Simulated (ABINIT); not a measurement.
# How the atoms of BaH₂ vibrate

BaH₂, hexagonal, space group P6₃/mmc (No. 194), with a = 4.359 Å and c = 5.721 Å. Drawn is one of the zone-centre modes. The arrows give direction and relative size of each atom's displacement. Modes computed with LDA in ABINIT (a plane-wave cutoff of 844 eV and 6 × 6 × 4 k-points), at the computed lattice constants.

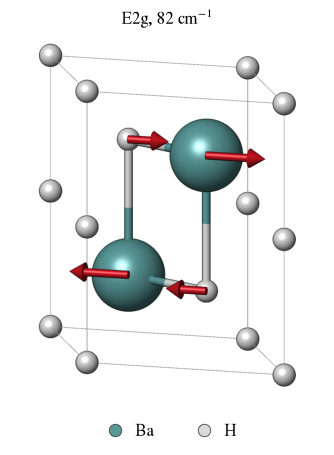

The E2g mode at 82 cm⁻¹ is twofold, so the motion can also point elsewhere; in it Ba has 100 % of the kinetic energy.

Wall times in the study that this comes from, which may hold more runs than are used here (ABINIT, LDA, BaH2, 6 atoms, k-mesh 6×6×4, cutoff 31 Ha), on shared hosts:

| run | hardware | wall time |
| --- | --- | --- |
| single point | 4 MPI ranks of Arm Neoverse V2 | 10 s |
| zone-centre linear response | 4 MPI ranks of Arm Neoverse V2 | 3.7 min |
| zone-centre analysis | 1 thread of Arm Neoverse V2 | 0.53 s |

Each time is that of one step. Some steps read the files of earlier runs, which need not all be listed here.
